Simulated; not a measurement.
# Angle-resolved view of monolayer MgCr2S4

Aim: the bands that angle-resolved photoemission would see on monolayer MgCr2S4, and the vacuum level.

Method: DFT, LDA, plane-wave PAW, default files, scalar-relativistic.

### 1. The starting structure

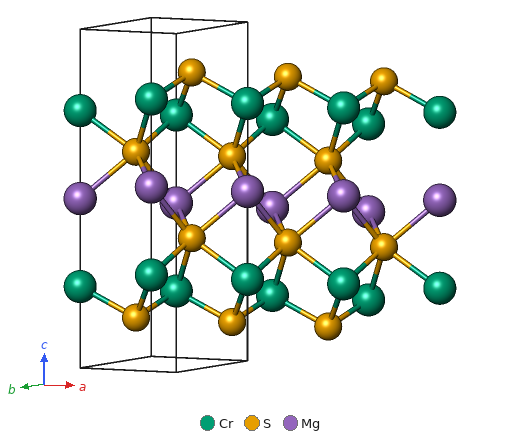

The cell as given, from a free direction (chromium teal, sulfur orange, magnesium purple). 3×1×1 cells are drawn. Some periodic images of atoms are drawn too.

Coordinates:

```cif
data_structure
_symmetry_space_group_name_H-M 'P 1'
_symmetry_Int_Tables_number 1
_cell_length_a 3.5081
_cell_length_b 3.5081
_cell_length_c 12.0789
_cell_angle_alpha 90.000
_cell_angle_beta 90.000
_cell_angle_gamma 120.000
_cell_volume 128.74
loop_
_atom_site_label
_atom_site_type_symbol
_atom_site_fract_x
_atom_site_fract_y
_atom_site_fract_z
_atom_site_occupancy
Cr1 Cr 0.00000 0.00000 0.24031 1
Cr2 Cr 0.00000 0.00000 0.75969 1
S3 S 0.66667 0.33333 0.36889 1
S4 S 0.66667 0.33333 0.85840 1
S5 S 0.33333 0.66667 0.63111 1
S6 S 0.33333 0.66667 0.14160 1
Mg7 Mg 0.00000 0.00000 0.50000 1
```

### 2. The crystal that the slab is cut from

The crystal itself, as given and without relaxation, is the reference for what the surface changes.

input.yaml

```yaml
crystal:
  lattice:
    - [3.5081081598, 0.0, 0.0]
    - [-1.7540540799, 3.0381107856, 0.0]
    - [0.0, 0.0, 12.0789360002]
  atoms:
    - { symbol: Cr, position: [0.0, 0.0, 0.240308], spin: 3.0 }
    - { symbol: Cr, position: [0.0, 0.0, 0.759692], spin: 3.0 }
    - { symbol: S, position: [0.6666666667, 0.3333333333, 0.368885] }
    - { symbol: S, position: [0.6666666667, 0.3333333333, 0.858397] }
    - { symbol: S, position: [0.3333333333, 0.6666666667, 0.631115] }
    - { symbol: S, position: [0.3333333333, 0.6666666667, 0.141603] }
    - { symbol: Mg, position: [0.0, 0.0, 0.5] }
magnetization:
  spin_polarized: true
kpoints:
  mp_grid: { grid: [12, 12, 4] }
scf:
  occupations: { method: fermi_dirac, width: 0.02 }
  n_extra_bands: 12
hamiltonian:
  xc: lda
  pseudopotentials: { kind: paw }
output:
  forces: true
  stress: true
  efg: { contact_densities: true }
  dos:
    projected: true
    de: 0.05
    e_range: [-30, 12]
    nscf_kmesh: { grid: [12, 12, 4] }
```

Launch:

```
$ dft run input.yaml --threads 4 --pin off --max-ram 8192MiB --backend cpu --events-out ev --progress --plain --runs-dir out
```

Numbers of over 12 decimals in the logs are rounded to 6 here.

What it wrote:

```text
scf.n_extra_bands = 12 over 31 filled bands (N_el = 62.0): the run solves 43 bands
Engine: dft, aarch64-unknown-linux-gnu
Pseudopotentials: kind: paw
Pseudopotential: Cr, paw, valence charge 14, recommended cutoff 420 eV (normal), Cr.paw
Pseudopotential: S, paw, valence charge 6, recommended cutoff 420 eV (normal), S.paw
Pseudopotential: Mg, paw, valence charge 10, recommended cutoff 420 eV (normal), Mg.paw
Functional definition: SPW92
  exchange = slater_x
  correlation = pw_c
Crystal: 7 atoms, lattice volume = 128.738 Å³
Basis set: ecut = 420 eV, 2507 PW (Γ)
Bands: 43, of which v1, the nominal top of the filled ones, is band 31 counted from 1 (30 counted from 0)
Symmetry: 12 space group operations
Space group: P-3m1 (ITA 164), of the structure as read, at distance tolerance 5.0e-5 Å
Magnetic group: BNS 164.85 (UNI 1315), of the structure as read, at distance tolerance 5.0e-5 Å
k-points: 69 of 576
Non-local potential: Cr, projectors of the file, l = 0: 3, l = 1: 2, l = 2: 3, l = 3: 1
Non-local potential: S, projectors of the file, l = 0: 2, l = 1: 2, l = 2: 2
Non-local potential: Mg, projectors of the file, l = 0: 3, l = 1: 2, l = 2: 1
PAW form: soft (Blöchl's): semilocal exchange-correlation on the pseudo side does not see the compensation charge
PAW frozen core: Cr, regenerated for the run's functional, and the local potential with it (the file was generated under x = pbe(κ = 0.804, μ = 0.219515), c = pbe(β = 0.066725))
PAW frozen core: S, regenerated for the run's functional, and the local potential with it (the file was generated under x = pbe(κ = 0.804, μ = 0.219515), c = pbe(β = 0.066725))
PAW frozen core: Mg, regenerated for the run's functional, and the local potential with it (the file was generated under x = pbe(κ = 0.804, μ = 0.219515), c = pbe(β = 0.066725))
PAW one-centre angular grid: Cr, 590 points (default); XC on 64 Gauss nodes
PAW one-centre angular grid: S, 110 points (default); XC on 64 Gauss nodes
PAW one-centre angular grid: Mg, 110 points (default); XC on 64 Gauss nodes
Initial density: superposition of atomic densities (chi_scale 0.1, normalization cell, long waves 31 % of neutral atoms (reshape's long-wave potential 1.31 eV rms, cloud 2.46 Å wide))
Starting moments: Σ|m| = 6 μB on 2 of 7 sites
Initial wavefunctions: pseudopotential atomic-orbital guess
Functional: x = slater, c = lda
SCF iter   1: F=—  HF=-12032.647865 eV  |F-HF|=—  |Δ(HF+E_count)|=         —  Δρ=2.88e-2 (↑2.49e-2 ↓2.88e-2)  dr2=6.88e0  dr2_m=3.14e-1  M=6.000 μB ∫|m|=6.342 μB  β_m=0.30  ethr=3.10e-3  ⟨swp⟩=7.8  Hψ=27386  notcnv=0
Mixer restart at iter 1: flushing history
preconditioner: auto → Resta (q_TF=auto, 2.415 Å⁻¹)  ε∞=6.8  [insulator: Δε(μ)=0.152 eV  Ē_g=8.397 eV  σ=0.020 eV  W_gap=0.95  n_scr=38 (ndim 8)  ℏωp=20.2 eV  f_vac=0.036  D(μ)=0.06/eV (n_scr^D=0)  ε∞_Penn≈6.8]
spin=Collinear: Resta preconditioning applied to the charge; magnetization (m = ρ↑ − ρ↓) channel mixes plain (no charge-response kernel on spin).
SCF iter   2: F=—  HF=-12031.714311 eV  |F-HF|=—  |Δ(HF+E_count)|=   9.34e-1  Δρ=2.06e-2 (↑1.88e-2 ↓2.06e-2)  dr2=2.22e0  dr2_m=2.36e-1  M=6.000 μB ∫|m|=6.396 μB  β_m=0.56  ethr=3.10e-3  ⟨swp⟩=2.4  Hψ=8692  notcnv=0  defer=559
SCF iter   3: F=—  HF=-12031.183241 eV  |F-HF|=—  |Δ(HF+E_count)|=   5.31e-1  Δρ=5.90e-3 (↑4.98e-3 ↓5.90e-3)  dr2=8.30e-2  dr2_m=1.94e-2  M=6.000 μB ∫|m|=6.499 μB  β_m=0.67  ethr=3.10e-3  ⟨swp⟩=2.3  Hψ=8617  notcnv=0  defer=559
SCF iter   4: F=—  HF=-12031.163214 eV  |F-HF|=—  |Δ(HF+E_count)|=         —  Δρ=2.55e-3 (↑2.55e-3 ↓1.01e-3)  dr2=1.27e-2  dr2_m=2.16e-3  M=6.000 μB ∫|m|=6.560 μB  β_m=0.67  ethr=1.34e-4  ⟨swp⟩=2.4  Hψ=10041  notcnv=0  defer=576
SCF iter   5: F=—  HF=-12031.162445 eV  |F-HF|=—  |Δ(HF+E_count)|=   7.70e-4  Δρ=6.87e-4 (↑6.87e-4 ↓4.74e-4)  dr2=2.27e-3  dr2_m=8.11e-5  M=6.000 μB ∫|m|=6.557 μB  β_m=0.72  ethr=2.05e-5  ⟨swp⟩=2.2  Hψ=9741  notcnv=0  defer=576
SCF iter   6: F=—  HF=-12031.162609 eV  |F-HF|=—  |Δ(HF+E_count)|=   1.64e-4  Δρ=4.60e-4 (↑4.60e-4 ↓2.74e-4)  dr2=1.30e-3  dr2_m=2.29e-5  M=6.000 μB ∫|m|=6.560 μB  β_m=0.76  ethr=3.66e-6  ⟨swp⟩=2.1  Hψ=9965  notcnv=0  defer=576
SCF iter   7: F=—  HF=-12031.162709 eV  |F-HF|=—  |Δ(HF+E_count)|=   1.00e-4  Δρ=1.74e-4 (↑1.74e-4 ↓7.46e-5)  dr2=6.56e-5  dr2_m=1.08e-5  M=6.000 μB ∫|m|=6.558 μB  β_m=0.88  ethr=2.09e-6  ⟨swp⟩=2.1  Hψ=8385  notcnv=0  defer=576
SCF iter   8: F=—  HF=-12031.162718 eV  |F-HF|=—  |Δ(HF+E_count)|=   8.76e-6  Δρ=5.79e-5 (↑5.79e-5 ↓3.23e-5)  dr2=1.26e-5  dr2_m=2.46e-7  M=6.000 μB ∫|m|=6.558 μB  β_m=0.94  ethr=1.06e-7  ⟨swp⟩=2.0  Hψ=7642  notcnv=0  defer=576
SCF iter   9: F=—  HF=-12031.162720 eV  |F-HF|=—  |Δ(HF+E_count)|=   2.10e-6  Δρ=9.14e-6 (↑9.14e-6 ↓8.05e-6)  dr2=4.79e-7  dr2_m=2.46e-9  M=6.000 μB ∫|m|=6.558 μB  β_m=0.95  ethr=2.04e-8  ⟨swp⟩=2.4  Hψ=9474  notcnv=0  defer=576
SCF iter  10: F=—  HF=-12031.162720 eV  |F-HF|=—  |Δ(HF+E_count)|=   3.22e-8  Δρ=6.15e-6 (↑6.15e-6 ↓3.37e-6)  dr2=1.35e-7  dr2_m=3.54e-9  M=6.000 μB ∫|m|=6.558 μB  β_m=0.97  ethr=7.73e-10  ⟨swp⟩=2.0  Hψ=10203  notcnv=0  defer=576
SCF iter  11: F=—  HF=-12031.162720 eV  |F-HF|=—  |Δ(HF+E_count)|=   2.64e-8  Δρ=2.24e-6 (↑2.24e-6 ↓1.29e-6)  dr2=1.76e-8  dr2_m=4.11e-10  M=6.000 μB ∫|m|=6.558 μB  β_m=0.99  ethr=2.18e-10  ⟨swp⟩=2.2  Hψ=9515  notcnv=0  defer=576
SCF iter  12: F=-12031.162720 eV  HF=-12031.162720 eV  |F-HF|=1.95e-10  |Δ(HF+E_count)|=  5.42e-10  Δρ=3.26e-7 (↑3.26e-7 ↓2.31e-7)  dr2=6.73e-10  dr2_m=1.03e-11  M=6.000 μB ∫|m|=6.558 μB  ethr=2.84e-11  ⟨swp⟩=10.2  Hψ=24692  notcnv=0
SCF 1 converged in 12 iterations: F = -12031.162720 eV  dr2 = 6.73e-10
  greatest PAW one-centre occupation: 1.000 electrons in one spin orbital (limit 2), on the Cr atom at site 1 (counted from 0), in its partial waves of l = 0
NSCF: frozen V_eff on 69 k-points
SCF converged after 12 iterations
Magnetization: 6.0000 μB (34.0000 up, 28.0000 down)
Absolute magnetization: 6.5573 μB (∫|ρ↑−ρ↓|, with the PAW one-centre terms)
Spin contamination: 0.1411 ħ² per cell (⟨S²⟩ above its minimum at these occupations)
Per-site moments (μB) at R_I (Å): [(2.647013, 0.969484), (2.647013, 0.969484), (0.024994, 1.052830), (-0.081918, 0.969484), (0.024994, 1.052830), (-0.081918, 0.969484), (0.00794147, 1.060572)]
Free energy (F): -12031.162720 eV
Harris-Foulkes:  -12031.162720 eV  (|F-HF|=1.95e-10)
Internal energy: -12031.162720 eV  (E = F + TS)
E sigma→0 (E₀):  -12031.162720 eV
Entropy (-TS):   -0.000000 eV (-0.000 meV/atom)
Fermi energy:    8.177509 eV
--- Per-component energies (eV) ---
  E_band       = -908.109298
  E_kinetic    = 1187.855680
  E_local      = -7108.433371  (includes V_loc(G=0)·N_el)
  E_nonlocal   = 386.159332
  E_hartree    = 2951.497212
  E_xc         = -688.796169
  E_vxc        = -741.112120  (∫ρ·V_xc dr)
  E_paw        = -4832.379292  (= ΣΔE_a)
  E_vpaw       = -535.575569  (= ΣTr[D̂ρ^β])
  E_aug_tail   = 0.000705  (compensation charges beyond the density's cutoff)
  E_ewald      = -3928.560336
  E_core_change = 1.493519  (= ΣΔE_core)
  E_smearing   = -0.000000  (= −TS)
  E_closure    = -0.000000  (closes the sum)
  Σ components = -12031.162720   (vs F -12031.162720, Δ=0.00e0)
--- Forces (eV/Å), atoms counted from 1 ---
  atom   1  Cr     0.00000000     0.00000000    -0.08723789
  atom   2  Cr     0.00000000    -0.00000000     0.08723789
  atom   3  S      0.00000000     0.00000000    -0.25825848
  atom   4  S      0.00000000    -0.00000000    -0.61328451
  atom   5  S     -0.00000000    -0.00000000     0.25825848
  atom   6  S     -0.00000000     0.00000000     0.61328451
  atom   7  Mg    -0.00000000     0.00000000     0.00000000
  max |Σ_I F_I| component: 6.48e-17 eV/Å
--- Stress (GPa, compression-positive) ---
       -6.967982       0.000000       0.000000
        0.000000      -6.967982      -0.000000
        0.000000      -0.000000      -6.642849
  P = ⅓ Tr σ = -6.8596 GPa (-68.596 kbar)
--- PAW observables at the nuclei: V_zz in 10²¹ V/m², potentials from the cell's mean, atoms counted from 1 ---
  atom   1  Cr V_zz =    -0.459936   η = 0.0000   by run symmetry: allowed
            electrostatic potential = -2855.883148 V   contact ρ = 75858.860277 e/Å³   contact ρ_s (e/Å³): all electrons -0.647949, valence +4.923760
  atom   2  Cr V_zz =    -0.459936   η = 0.0000   by run symmetry: allowed
            electrostatic potential = -2855.883148 V   contact ρ = 75858.860277 e/Å³   contact ρ_s (e/Å³): all electrons -0.647949, valence +4.923760
  atom   3  S  V_zz =    +2.178090   η = 0.0000   by run symmetry: allowed
            electrostatic potential = -1633.604586 V   contact ρ = 19601.751587 e/Å³   contact ρ_s (e/Å³): all electrons +0.384532, valence +0.386064
  atom   4  S  V_zz =    -3.620753   η = 0.0000   by run symmetry: allowed
            electrostatic potential = -1633.804835 V   contact ρ = 19606.427295 e/Å³   contact ρ_s (e/Å³): all electrons +0.041691, valence -0.024878
  atom   5  S  V_zz =    +2.178090   η = 0.0000   by run symmetry: allowed
            electrostatic potential = -1633.604586 V   contact ρ = 19601.751587 e/Å³   contact ρ_s (e/Å³): all electrons +0.384532, valence +0.386064
  atom   6  S  V_zz =    -3.620753   η = 0.0000   by run symmetry: allowed
            electrostatic potential = -1633.804835 V   contact ρ = 19606.427295 e/Å³   contact ρ_s (e/Å³): all electrons +0.041691, valence -0.024878
  atom   7  Mg V_zz =    -0.442939   η = 0.0000   by run symmetry: allowed
            electrostatic potential = -1100.774903 V   contact ρ = 7714.014027 e/Å³   contact ρ_s (e/Å³): all electrons +0.120172, valence +0.121426
--- Band table (eV; the first three rows and the last of 138) ---
  k-point 0 ↑: bands = [... 27 lower, 6.3520, 6.7302, 6.7302, 6.9076, 6.9076, 7.2111, 7.8166, 9.8069, ... 8 higher]
  k-point 1 ↑: bands = [... 27 lower, 6.3514, 6.7320, 6.7320, 6.9047, 6.9047, 7.2126, 7.7794, 9.8273, ... 8 higher]
  k-point 2 ↑: bands = [... 27 lower, 6.3507, 6.7339, 6.7339, 6.9016, 6.9016, 7.2141, 7.7452, 9.8646, ... 8 higher]
  k-point 68 ↓: bands = [... 27 lower, 5.7582, 9.1261, 9.1261, 9.2237, 9.2648, 9.5835, 9.5835, 10.2533, ... 8 higher]
```

Wall time 21 s (4 threads of Arm Neoverse V2, shared host); peak memory 0.85 GiB; 79 s of CPU time.

This step gave:

- free energy: -12031.1627 eV
- Fermi energy: 8.178 eV
- gap by band count: 0.4970 eV
- magnetization: 6.000 μB
- absolute magnetization: 6.557 μB
- site moments: 2.647, 2.647, 0.02499, -0.08192, 0.02499, -0.08192, 0.007941 μB
- symmetry operations: 12
- pressure: -6.860 GPa
- zero of energy: Fermi level
- share of occupied states in no projected shell: 0.0117 of the occupied states in the window
- DOS at the Fermi level: 0 states/eV/cell

The DOS has structure finer than the step of the table below, so its rows give means over 1 eV, whole bins alone (the curve runs from -16.2 to 5.28 eV). Peaks (eV: height): total -12.4: 11.6, -3.9: 9.48, -1.1: 12.2, 1.1: 11.6; S 3p -5.1: 5.82, -3.9: 5.52, -3.3: 5.91, -2.9: 5.88; Cr 3d -1.1: 10.1, 1.1: 7.60, 1.3: 7.47, 1.6: 7.60; S 3s -13.1: 5.39, -12.4: 10.1; Cr 4s -14.1: 0.375, -5.1: 0.349, 3.9: 0.359, 4.4: 0.314.

* holds the states left over by the projection beside any projected weight of its own, shared among the starred shells. The DOS by E, zero at the Fermi level; means over each step; 7 of 8 lines; values in states/eV/cell:

```csv
E (eV),total,S 3p,Cr 3d,S 3s,Cr 4s,Cr 4p*,Mg 3s
-15,0.141,0.00149,2.4e-4,0.0809,0.0305,1.3e-4,0.0280
-14,1.67,0.0343,0.0198,1.20,0.287,0.00282,0.123
-13,4.48,0.0635,0.217,3.90,0.217,0.0101,0.0590
-12,1.71,0.0240,0.147,1.49,0.0363,0.00553,9.7e-4
-11,0,0,0,0,0,0,0
-10,0,0,0,0,0,0,0
-9,0,0,0,0,0,0,0
-8,0,0,0,0,0,0,0
-7,0.237,0.170,0.0233,0.00637,0.0113,0.00140,0.0241
-6,3.09,2.30,0.292,0.0877,0.132,0.0247,0.237
-5,4.59,3.56,0.642,0.119,0.163,0.0628,0.0239
-4,6.09,4.17,1.67,0.0520,0.0555,0.0780,0.0307
-3,6.95,4.93,1.73,0.0937,0.0486,0.0924,0.0209
-2,3.36,2.29,0.943,0.0467,0.0139,0.0404,0.00997
-1,5.48,1.34,3.95,0.0505,0.0470,0.0512,0.0174
0,1.23,0.310,0.754,0.0397,0.0187,0.0522,0.0265
1,7.90,1.77,5.51,0.167,0.0448,0.214,0.0954
2,3.61,0.707,2.48,0.0833,0.0448,0.142,0.0841
3,1.87,0.482,0.933,0.0541,0.0686,0.118,0.152
4,2.53,0.368,0.163,0.101,0.287,0.727,0.518
```

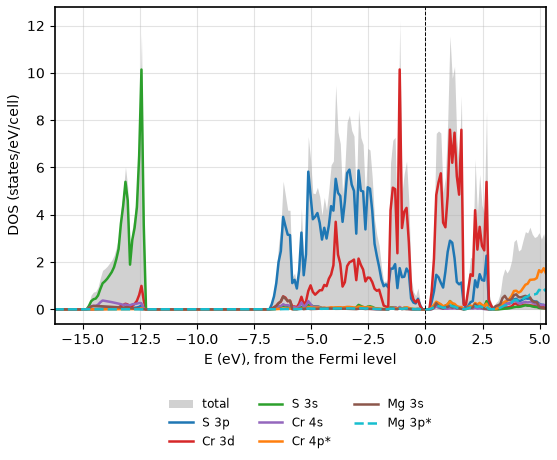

DOS against E.

The spectra weight each projected shell by its atomic cross section (Dirac–Hartree–Slater) and angular factor, for unpolarised light with the analyser at 90° from the beam. Broadening, on top of any smearing of the DOS itself: a Gaussian of 0.15 eV and a Lorentzian of 0.2 eV plus 0.08 times the binding energy (full widths), Fermi edge at 77 K. Curves are cut 10 eV under the photon energy, above any shell that the free atom's threshold puts out of reach, or at the lower edge of the window: 11.2 eV at 21.2 eV, 16.2 eV at 60 eV, 16.2 eV at 1486.7 eV and 16.2 eV at 8047.8 eV. Dipole terms alone, which is rough above 3 keV; no background, satellites or final-state effects.

Share of each shell in the spectrum's area (%), by photon energy:

| shell | 21.2 eV | 60 eV | 1486.7 eV | 8047.8 eV |
| --- | --- | --- | --- | --- |
| Cr 4s | 0.1 | 0.2 | 1.7 | 3.8 |
| Cr 3d | 37.7 | 66.9 | 10.6 | 0.9 |
| S 3s | 0.0 | 10.5 | 54.5 | 84.8 |
| S 3p | 62.0 | 22.1 | 32.4 | 9.4 |

This run is spin-polarised, with a net moment of 6.00 μB a cell.

(Continued in part 2 of 3.)

[Logs are printed without paths, hosts, clocks, repeated set-up lines and the standing remarks that a program may print on its own settings, such as how far it seeks lower states.]

[Hosts, paths, dates, database ids (printed as entryN), source tags and the programs' standing remarks are cut or masked in the printed files.]

[Maps of the electrostatic potential energy from the program leave out the sawtooth potential of an applied field or a dipole correction, so their vacuum need not be flat; work functions include it.]
